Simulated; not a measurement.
**The substitutional impurity F_O in ZnO (P6_3mc) at charge −1**

Aim: the structure, spin and electronic states of F_O in ZnO (P6_3mc) with charge −1. The model is a cell of 72 host atoms with 1 O taken out and 1 F put in.

Program: an electronic-structure code. Level of theory: plane-wave PAW DFT, r2SCAN; relaxation and single points of a defect supercell at fixed charge in a uniform background. Results are calculated unless marked as measured.

## 1. The structure

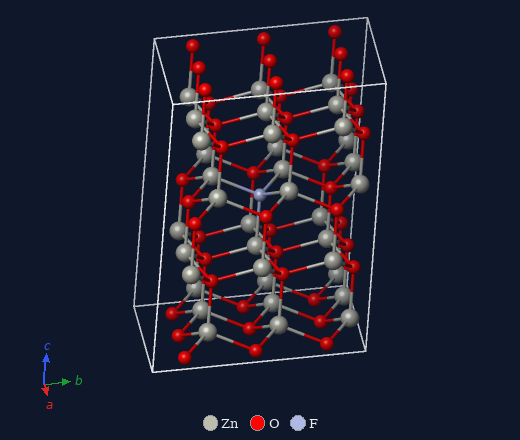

The cell as given, slightly off an axis (zinc light grey, oxygen red, fluorine light blue). Some periodic images of atoms are drawn too.

The cell holds 72 atoms: 36 Zn, 35 O and 1 F. Cell: a = 9.705 Å, b = 9.705 Å, c = 10.424 Å, α = 90.0°, β = 90.0°, γ = 120.0°. It derives from ZnO (space group P6_3mc). Nearest the centre at fractional (0.556, 0.444, 0.440): F35 at 0.00 Å, Zn30 at 1.97 Å, Zn62 at 1.97 Å, Zn38 at 1.97 Å, Zn33 at 1.98 Å, O32 at 3.21 Å, O28 at 3.21 Å, O64 at 3.21 Å. The cell carries charge −1.

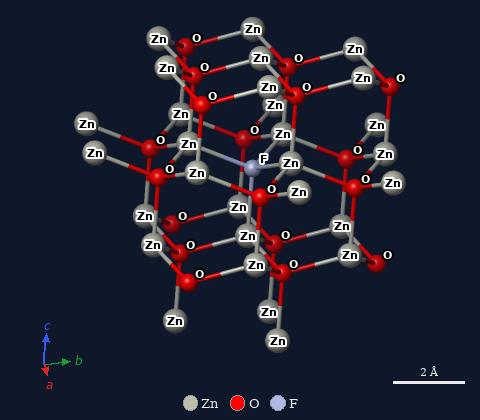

The atoms within 5 Å of the centre.

Screening for the image-charge correction: ε∞ = (5.30, 5.30, 5.34), ε0 = (10.07, 10.07, 10.93), from a response run on this crystal (DFPT, PBEsol) at that run's own cell.

The cell's shortest repeat is 9.7 Å.

The total moment is held at 2 μB.

## 2. Relaxation, r2SCAN

Each atom starts 0.05 Å or so off its site in a random direction: a symmetric start keeps its symmetry, and would miss off-centre moves and Jahn–Teller distortions. Forces are taken at one point at (¼, ¼, ¼). The cell holds 1 electron more than the neutral one, with a uniform background that keeps it neutral on the whole. The moment is locked at 2 μB to get this spin state; other moments, where tried, are runs of their own.

qm1_M2.relax/input.yaml reads:

```yaml
crystal:
  lattice:
    - [9.70468648, 0.0, 0.0]
    - [-4.85234324, 8.40450503, 0.0]
    - [0.0, 0.0, 10.424417]
  atoms:
    - { symbol: Zn, position: [0.22222222, 0.11111111, 0.25020876] }
    - { symbol: Zn, position: [0.11111111, 0.22222222, 0.00020876] }
    - { symbol: O, position: [0.22222222, 0.11111111, 0.43994624] }
    - { symbol: O, position: [0.11111111, 0.22222222, 0.18994624] }
    - { symbol: Zn, position: [0.22222222, 0.11111111, 0.75020876] }
    - { symbol: Zn, position: [0.11111111, 0.22222222, 0.50020876] }
    - { symbol: O, position: [0.22222222, 0.11111111, 0.93994624] }
    - { symbol: O, position: [0.11111111, 0.22222222, 0.68994624] }
    - { symbol: Zn, position: [0.22222222, 0.44444444, 0.25020876] }
    - { symbol: Zn, position: [0.11111111, 0.55555556, 0.00020876] }
    - { symbol: O, position: [0.22222222, 0.44444444, 0.43994624] }
    - { symbol: O, position: [0.11111111, 0.55555556, 0.18994624] }
    - { symbol: Zn, position: [0.22222222, 0.44444444, 0.75020876] }
    - { symbol: Zn, position: [0.11111111, 0.55555556, 0.50020876] }
    - { symbol: O, position: [0.22222222, 0.44444444, 0.93994624] }
    - { symbol: O, position: [0.11111111, 0.55555556, 0.68994624] }
    - { symbol: Zn, position: [0.22222222, 0.77777778, 0.25020876] }
    - { symbol: Zn, position: [0.11111111, 0.88888889, 0.00020876] }
    - { symbol: O, position: [0.22222222, 0.77777778, 0.43994624] }
    - { symbol: O, position: [0.11111111, 0.88888889, 0.18994624] }
    - { symbol: Zn, position: [0.22222222, 0.77777778, 0.75020876] }
    - { symbol: Zn, position: [0.11111111, 0.88888889, 0.50020876] }
    - { symbol: O, position: [0.22222222, 0.77777778, 0.93994624] }
    - { symbol: O, position: [0.11111111, 0.88888889, 0.68994624] }
    - { symbol: Zn, position: [0.55555556, 0.11111111, 0.25020876] }
    - { symbol: Zn, position: [0.44444444, 0.22222222, 0.00020876] }
    - { symbol: O, position: [0.55555556, 0.11111111, 0.43994624] }
    - { symbol: O, position: [0.44444444, 0.22222222, 0.18994624] }
    - { symbol: Zn, position: [0.55555556, 0.11111111, 0.75020876] }
    - { symbol: Zn, position: [0.44444444, 0.22222222, 0.50020876] }
    - { symbol: O, position: [0.55555556, 0.11111111, 0.93994624] }
    - { symbol: O, position: [0.44444444, 0.22222222, 0.68994624] }
    - { symbol: Zn, position: [0.55555556, 0.44444444, 0.25020876] }
    - { symbol: Zn, position: [0.44444444, 0.55555556, 0.00020876] }
    - { symbol: F, position: [0.55555556, 0.44444444, 0.43994624] }
    - { symbol: O, position: [0.44444444, 0.55555556, 0.18994624] }
    - { symbol: Zn, position: [0.55555556, 0.44444444, 0.75020876] }
    - { symbol: Zn, position: [0.44444444, 0.55555556, 0.50020876] }
    - { symbol: O, position: [0.55555556, 0.44444444, 0.93994624] }
    - { symbol: O, position: [0.44444444, 0.55555556, 0.68994624] }
    - { symbol: Zn, position: [0.55555556, 0.77777778, 0.25020876] }
    - { symbol: Zn, position: [0.44444444, 0.88888889, 0.00020876] }
    - { symbol: O, position: [0.55555556, 0.77777778, 0.43994624] }
    - { symbol: O, position: [0.44444444, 0.88888889, 0.18994624] }
    - { symbol: Zn, position: [0.55555556, 0.77777778, 0.75020876] }
    - { symbol: Zn, position: [0.44444444, 0.88888889, 0.50020876] }
    - { symbol: O, position: [0.55555556, 0.77777778, 0.93994624] }
    - { symbol: O, position: [0.44444444, 0.88888889, 0.68994624] }
    - { symbol: Zn, position: [0.88888889, 0.11111111, 0.25020876] }
    - { symbol: Zn, position: [0.77777778, 0.22222222, 0.00020876] }
    - { symbol: O, position: [0.88888889, 0.11111111, 0.43994624] }
    - { symbol: O, position: [0.77777778, 0.22222222, 0.18994624] }
    - { symbol: Zn, position: [0.88888889, 0.11111111, 0.75020876] }
    - { symbol: Zn, position: [0.77777778, 0.22222222, 0.50020876] }
    - { symbol: O, position: [0.88888889, 0.11111111, 0.93994624] }
    - { symbol: O, position: [0.77777778, 0.22222222, 0.68994624] }
    - { symbol: Zn, position: [0.88888889, 0.44444444, 0.25020876] }
    - { symbol: Zn, position: [0.77777778, 0.55555556, 0.00020876] }
    - { symbol: O, position: [0.88888889, 0.44444444, 0.43994624] }
    - { symbol: O, position: [0.77777778, 0.55555556, 0.18994624] }
    - { symbol: Zn, position: [0.88888889, 0.44444444, 0.75020876] }
    - { symbol: Zn, position: [0.77777778, 0.55555556, 0.50020876] }
    - { symbol: O, position: [0.88888889, 0.44444444, 0.93994624] }
    - { symbol: O, position: [0.77777778, 0.55555556, 0.68994624] }
    - { symbol: Zn, position: [0.88888889, 0.77777778, 0.25020876] }
    - { symbol: Zn, position: [0.77777778, 0.88888889, 0.00020876] }
    - { symbol: O, position: [0.88888889, 0.77777778, 0.43994624] }
    - { symbol: O, position: [0.77777778, 0.88888889, 0.18994624] }
    - { symbol: Zn, position: [0.88888889, 0.77777778, 0.75020876] }
    - { symbol: Zn, position: [0.77777778, 0.88888889, 0.50020876] }
    - { symbol: O, position: [0.88888889, 0.77777778, 0.93994624] }
    - { symbol: O, position: [0.77777778, 0.88888889, 0.68994624] }
  host:
    repeats: [3, 3, 2]
    atoms:
      - { symbol: Zn, position: [0.66666667, 0.33333333, 0.50041752] }
      - { symbol: Zn, position: [0.33333333, 0.66666667, 0.00041752] }
      - { symbol: O, position: [0.66666667, 0.33333333, 0.87989248] }
      - { symbol: O, position: [0.33333333, 0.66666667, 0.37989248] }
total_charge: -1
basis:
  ecutwfc: 500
  xc_grid: 2
hamiltonian:
  xc: r2scan
  pseudopotentials: { kind: paw, paw: { folder: soft_1 } }
kpoints:
  mp_grid: { grid: [1, 1, 1], shift: [0.25, 0.25, 0.25] }
magnetization:
  spin_polarized: true
  initial_magnetization: 2
  spin_locking: { lock_magnetization: hard }
scf:
  occupations: { method: fixed }
  max_iter: 60
output:
  forces: true
  charged_corrections:
    epsilon: [5.3, 5.3, 5.34]
    static_epsilon: [10.07, 10.07, 10.93]
    defect_position: [0.555556, 0.444444, 0.439946]
relax:
  f_tol: 0.02
  max_steps: 80
  random_displacement: { amplitude: 0.05, seed: 9251 }
checkpoint:
  write: "../qm1_M2.relax.run"
  compress: false
  write_wavefunctions: true
  write_every: 100000
```

Command:

```sh
> dft run input.yaml --threads 4 --pin off --max-ram 15073MiB --backend cpu --events-out ev --progress --plain --runs-dir out
```

Numbers of over 12 decimals in the logs are rounded to 6 here.

Output:

```text
[... repeated set-up lines and file paths are left out, and long positions are rounded to six places ...]
Warning: This run holds its total moment fixed (magnetization.spin_locking.lock_magnetization: hard) and mixes its density by anderson or broyden (scf.mixing.algorithm, typed or taken by auto). [...]
Engine: dft, aarch64-unknown-linux-gnu
Pseudopotentials: kind: paw
Pseudopotential: Zn, paw, valence charge 12, recommended cutoff 500 eV (meta_gga), soft_1/Zn.paw
Pseudopotential: O, paw, valence charge 6, recommended cutoff 500 eV (meta_gga), soft_1/O.paw
Pseudopotential: F, paw, valence charge 7, recommended cutoff 500 eV (meta_gga), soft_1/F.paw
Functional definition: r2SCAN
  parameter k0 = 0.174
  parameter k1 = 0.065
  parameter a1 = 4.9479
  exchange = r2scan_x(k0 = k0, k1 = k1, a1 = a1)
  correlation = r2scan_c
Crystal: 72 atoms, lattice volume = 850.248 Å³
Basis set: ecut = 500 eV, 21561 PW (Γ), exchange–correlation on 144×144×160 points (8 copies of the dense FFT grid, shifted against one another)
Bands: 398, of which v1, the nominal top of the filled ones, is band 325 counted from 1 (324 counted from 0)
Symmetry: 1 space group operations
k-points: 1
Non-local potential: Zn, projectors of the file, l = 0: 2, l = 1: 2, l = 2: 3, l = 3: 1
Non-local potential: O, projectors of the file, l = 0: 2, l = 1: 2, l = 2: 1
Non-local potential: F, projectors of the file, l = 0: 2, l = 1: 2, l = 2: 1
PAW form: soft (Blöchl's): semilocal exchange-correlation on the pseudo side does not see the compensation charge
PAW frozen core: Zn, regenerated for the run's functional (the file was generated under x = pbe(κ = 0.804, μ = 0.219515), c = pbe(β = 0.066725))
PAW frozen core: O, regenerated for the run's functional (the file was generated under x = pbe(κ = 0.804, μ = 0.219515), c = pbe(β = 0.066725))
PAW frozen core: F, regenerated for the run's functional (the file was generated under x = pbe(κ = 0.804, μ = 0.219515), c = pbe(β = 0.066725))
PAW one-centre angular grid: Zn, 590 points (default); XC on 160 Gauss nodes
PAW one-centre angular grid: O, 302 points (default); XC on 160 Gauss nodes
PAW one-centre angular grid: F, 302 points (default); XC on 160 Gauss nodes
Initial density: superposition of atomic densities (chi_scale 0.1, normalization cell, long waves kept (reshape's long-wave potential 0.38 eV rms))
Starting moments: Σ|m| = 2 μB on 72 of 72 sites
Initial wavefunctions: pseudopotential atomic-orbital guess
Functional: x = r2scan, c = r2scan; τ floored in thin density (d = 2e-4 eV/Å³)
SCF iter   1: F=—  HF=-140470.692479 eV  |F-HF|=—  |Δ(HF+E_count)|=         —  Δρ=6.90e-2 (↑6.44e-2 ↓6.90e-2)  dr2=1.05e2  dr2_τ=5.94e-1  dr2_m=5.98e-2  M=2.000 μB ∫|m|=2.001 μB  β_m=1.20  ethr=3.10e-3  ⟨swp⟩=4.0  Hψ=2910  notcnv=0  defer=140
preconditioner: auto → Resta (q_TF=auto, 2.609 Å⁻¹)  ε∞=5.7  [insulator: Δε(μ)=0.053 eV  Ē_g=14.929 eV  n_scr=242 (ndim 8)  ℏωp=32.5 eV  f_vac=0.000  ε∞_Penn≈5.7]
spin=Collinear: Resta preconditioning applied to the charge; magnetization (m = ρ↑ − ρ↓) channel mixes plain (no charge-response kernel on spin).
SCF iter   2: F=—  HF=-140450.573959 eV  |F-HF|=—  |Δ(HF+E_count)|=    2.01e1  Δρ=3.20e-2 (↑3.20e-2 ↓3.14e-2)  dr2=2.59e1  dr2_τ=1.51e-1  dr2_m=1.04e-2  M=2.000 μB ∫|m|=2.037 μB  β_m=1.20  ethr=3.10e-3  ⟨swp⟩=3.0  Hψ=1533  notcnv=0  defer=140  κ⁻¹=1.0e0(r=1)
SCF iter   3: F=—  HF=-140447.270447 eV  |F-HF|=—  |Δ(HF+E_count)|=    3.30e0  Δρ=1.33e-2 (↑1.30e-2 ↓1.33e-2)  dr2=6.27e0  dr2_τ=3.78e-2  dr2_m=8.89e-3  M=2.000 μB ∫|m|=2.076 μB  β_m=1.20  ethr=3.10e-3  ⟨swp⟩=2.0  Hψ=1455  notcnv=0  defer=139  κ⁻¹=6.0e-2(r=2)
SCF iter   4: F=—  HF=-140446.335623 eV  |F-HF|=—  |Δ(HF+E_count)|=   9.35e-1  Δρ=6.07e-3 (↑5.85e-3 ↓6.07e-3)  dr2=1.13e0  dr2_τ=1.18e-2  dr2_m=4.12e-3  M=2.000 μB ∫|m|=2.098 μB  β_m=1.20  ethr=9.64e-4  ⟨swp⟩=3.0  Hψ=1524  notcnv=0  defer=141  κ⁻¹=1.0e-2(r=3)
SCF iter   5: F=—  HF=-140446.492587 eV  |F-HF|=—  |Δ(HF+E_count)|=   1.57e-1  Δρ=3.76e-3 (↑3.76e-3 ↓3.51e-3)  dr2=2.38e-1  dr2_τ=2.04e-3  dr2_m=2.14e-3  M=2.000 μB ∫|m|=2.095 μB  β_m=1.20  ethr=1.74e-4  ⟨swp⟩=3.0  Hψ=1423  notcnv=0  defer=142  κ⁻¹=1.5e-3(r=4)
SCF iter   6: F=—  HF=-140446.636172 eV  |F-HF|=—  |Δ(HF+E_count)|=   1.44e-1  Δρ=2.06e-3 (↑1.95e-3 ↓2.06e-3)  dr2=7.61e-2  dr2_τ=6.01e-4  dr2_m=7.56e-4  M=2.000 μB ∫|m|=2.094 μB  β_m=1.20  ethr=3.66e-5  ⟨swp⟩=3.0  Hψ=1317  notcnv=0  defer=142  κ⁻¹=6.6e-4(r=5)
SCF iter   7: F=—  HF=-140446.630428 eV  |F-HF|=—  |Δ(HF+E_count)|=   5.74e-3  Δρ=7.55e-4 (↑7.48e-4 ↓7.55e-4)  dr2=1.48e-2  dr2_τ=1.74e-4  dr2_m=1.24e-4  M=2.000 μB ∫|m|=2.093 μB  β_m=1.20  ethr=1.17e-5  ⟨swp⟩=3.0  Hψ=1318  notcnv=0  defer=142  κ⁻¹=1.1e-4(r=6)
SCF iter   8: F=—  HF=-140446.623029 eV  |F-HF|=—  |Δ(HF+E_count)|=   7.40e-3  Δρ=3.98e-4 (↑3.98e-4 ↓3.86e-4)  dr2=2.16e-3  dr2_τ=2.49e-5  dr2_m=1.98e-5  M=2.000 μB ∫|m|=2.093 μB  β_m=1.20  ethr=2.28e-6  ⟨swp⟩=2.0  Hψ=1314  notcnv=0  defer=142  κ⁻¹=4.0e-5(r=7)
SCF iter   9: F=—  HF=-140446.629225 eV  |F-HF|=—  |Δ(HF+E_count)|=   6.20e-3  Δρ=3.03e-4 (↑3.03e-4 ↓3.03e-4)  dr2=1.04e-3  dr2_τ=8.82e-6  dr2_m=2.70e-6  M=2.000 μB ∫|m|=2.093 μB  β_m=1.20  ethr=3.33e-7  ⟨swp⟩=2.0  Hψ=1450  notcnv=0  defer=142  κ⁻¹=2.5e-6(r=8)
[...]
relax step   6: F+E_penalty+E_count = -140448.20017977 eV  Δ(F+E_penalty+E_count) = -5.841e-4 eV  max|allowed force component| = 7.610e-3 eV/Å  Δτ_max = 0.0061 Å  (9 SCF iters, accepted)
NSCF: frozen V_eff on 1 k-points
the band table was solved once a step of the walk had ended and its energy, with any forces and stress, was formed, with the checks that follow a solve (3104 applications of the Hamiltonian). They found nothing against the state; [...]
iter 1 solved again at ethr=3.63e-12 eV; its pass at ethr=3.10e-3 eV (dr2=2.36e-8 eV) is discarded
SCF iter   1: F=—  HF=-140448.200180 eV  |F-HF|=—  |Δ(HF+E_count)|=         —  Δρ=1.21e-6 (↑1.21e-6 ↓1.12e-6)  dr2=2.36e-8  dr2_τ=3.68e-10  dr2_m=3.13e-10  M=2.000 μB ∫|m|=2.082 μB  β_m=1.20  ethr=3.63e-12  ⟨swp⟩=3.0  Hψ=2857  notcnv=0
SCF iter   2: F=-140448.200180 eV  HF=-140448.200180 eV  |F-HF|=5.01e-9  |Δ(HF+E_count)|=   6.23e-9  Δρ=8.39e-7 (↑8.39e-7 ↓8.35e-7)  dr2=1.46e-8  dr2_τ=1.79e-10  dr2_m=1.51e-11  M=2.000 μB ∫|m|=2.082 μB  ethr=3.63e-12  ⟨swp⟩=2.0  Hψ=1454  notcnv=0
SCF 7 converged in 2 iterations: F = -140448.200180 eV  dr2 = 1.46e-8
NSCF: frozen V_eff on 1 k-points
the band table was solved once a step of the walk had ended and its energy, with any forces and stress, was formed, with the checks that follow a solve (2236 applications of the Hamiltonian). They found nothing against the state; [...]
SCF converged after 2 iterations
Stability not checked: this state was not tested for a lower state beside it, because the mixer in use, unlike msr1, does not test its closes by its own steps (another_mixer; see scf.mixing.algorithm and scf.lower_state_search)
Magnetization: 2.0000 μB (326.0000 up, 324.0000 down)
Absolute magnetization: 2.1160 μB (∫|ρ↑−ρ↓|, with the PAW one-centre terms)
Spin contamination: 0.0007 ħ² per cell (⟨S²⟩ above its minimum at these occupations)
Per-site moments (μB) at R_I (Å): [(0.00440359, 0.810462), (0.00262017, 0.810771), (0.029057, 0.796885), [... 69 left out ...]
Free energy (F): -140448.200180 eV
Harris-Foulkes:  -140448.200180 eV  (|F-HF|=5.01e-9)
Internal energy: -140448.200180 eV  (E = F + TS)
E sigma→0 (E₀):  -140448.200180 eV
Fermi energy:    9.828704 (↑ 10.183082, ↓ 6.727928) eV
--- Per-component energies (eV) ---
  E_band       = 835.637919
  E_kinetic    = 11392.816934
  E_local      = -80291.626390  (includes V_loc(G=0)·N_el)
  E_nonlocal   = 31849.888381
  E_hartree    = 30284.959711
  E_xc         = -5062.553311
  E_vxc        = -5513.243865  (∫ρ·V_xc dr)
  E_paw        = -75049.066482  (= ΣΔE_a)
  E_vpaw       = -17497.704561  (= ΣTr[D̂ρ^β])
  E_aug_tail   = 0.011661  (compensation charges beyond the density's cutoff)
  E_vtau       = 325.576591  (kinetic-family band-sum trace: ∫τ·v_τ [+ j·A + Jᵃ·Aᵃ] dr)
  E_ewald      = -53564.907146
  E_core_change = -7.723538  (= ΣΔE_core)
  E_smearing   = -0.000000  (= −TS)
  E_closure    = -0.000000  (closes the sum)
  E_deformation_potential = -14.118851  (in the stress; not in F)
  Σ components = -140448.200180   (vs F -140448.200180, Δ=0.00e0)
--- Forces (eV/Å), atoms counted from 1 ---
  atom   1  Zn     0.00030721    -0.00391771    -0.00063076
  atom   2  Zn    -0.00153419     0.00254883    -0.00132796
  [... 25 atoms left out ...]
  atom  28  O     -0.00171409     0.00518801     0.00040823
  [... 1 atom left out ...]
  atom  30  Zn     0.00218328    -0.00660856    -0.00113976
  [... 1 atom left out ...]
  atom  32  O     -0.00184866    -0.00019651    -0.00103637
  atom  33  Zn     0.00084769     0.00304458     0.00133651
  [... 1 atom left out ...]
  atom  35  F     -0.00204776     0.00081277    -0.00099983
  [... 2 atoms left out ...]
  atom  38  Zn    -0.00136872    -0.00003850    -0.00581191
  [... 1 atom left out ...]
  atom  40  O      0.00008502     0.00002926     0.00414722
  [... 19 atoms left out ...]
  atom  60  O     -0.00602054     0.00067736    -0.00128266
  [... 1 atom left out ...]
  atom  62  Zn     0.00562156     0.00018520    -0.00335194
  [... 1 atom left out ...]
  atom  64  O      0.00172809     0.00196360     0.00045420
  [... 8 atoms left out ...]
  max |Σ_I F_I| component: 1.28e-2 eV/Å
--- Charged-cell corrections in eV (Makov–Payne, q = -1.000 e, ε = [10.070, 10.070, 10.930]) ---
  F (periodic)     = -140448.200180  (uncorrected; the corrections below are reported, never added to it)
  E_corr1          = +0.209311  (monopole, q²α_M/2ε̄L, of the cell on which ε is isotropic)
  F Makov-Payne    = -140447.990868  (F + E_corr1; no measured alignment; for a localised charge, not one spread in a band: unchecked)
  no potential alignment in this run, which stands beside a crystal: run the host's input off dft write-host-input, and read the two finished runs by dft place-levels (neither reads a slab, a wire or a sheet, whose cell leaves a vacuum)
--- Band table (eV) ---
  k-point 0 ↑: bands = ["-18.1844", "-12.1290", "-12.0181", "-12.0035", [... 390 left out ...] "17.7414", "17.7654", "17.7806", "17.8844"]
  k-point 0 ↓: bands = ["-18.1483", "-12.0811", "-11.9726", "-11.9512", [... 390 left out ...] "17.7996", "17.8282", "17.8344", "17.9507"]
--- Relaxed structure (6 steps of the walk, 5 accepted, 0 SCFs on fresh bases) ---
  F+E_penalty+E_count = -140448.20017977 eV   max|allowed force component| = 7.610e-3 eV/Å
  atoms:
    - { symbol: Zn, position: [0.220441, 0.109143, 0.248309] }
    - { symbol: Zn, position: [0.110308, 0.220888, 0.000390] }
    [... 25 atoms left out ...]
    - { symbol: O, position: [0.443413, 0.219708, 0.189194] }
    [... 1 atom left out ...]
    - { symbol: Zn, position: [0.434231, 0.202330, 0.505387] }
    [... 1 atom left out ...]
    - { symbol: O, position: [0.444440, 0.221626, 0.691102] }
    - { symbol: Zn, position: [0.555066, 0.443041, 0.231737] }
    [... 1 atom left out ...]
    - { symbol: F, position: [0.553768, 0.444511, 0.438833] }
    [... 2 atoms left out ...]
    - { symbol: Zn, position: [0.434686, 0.564432, 0.506629] }
    [... 1 atom left out ...]
    - { symbol: O, position: [0.443855, 0.555246, 0.691838] }
    [... 19 atoms left out ...]
    - { symbol: O, position: [0.778484, 0.554873, 0.189123] }
    [... 1 atom left out ...]
    - { symbol: Zn, position: [0.795960, 0.564096, 0.505497] }
    [... 1 atom left out ...]
    - { symbol: O, position: [0.776704, 0.553880, 0.691143] }
    [... 8 atoms left out ...]
```

It took 8.5 min on 4 threads of Arm Neoverse V2, shared host; peak memory 5.1 GiB.

(Continued in part 2 of 2.)

[Logs are printed without paths, hosts, clocks, repeated set-up lines and the standing remarks that a program may print on its own settings, such as how far it seeks lower states.]

[Hosts, paths, dates, database ids (printed as entryN), source tags and the programs' standing remarks are cut or masked in the printed files.]

[A defect's name tells the site on which it was built; relaxed atoms can leave that site.]

[For some hosts the program warned that the k-mesh of the response run may be too coarse for force constants and the static dielectric constant; such warnings are not shown here.]
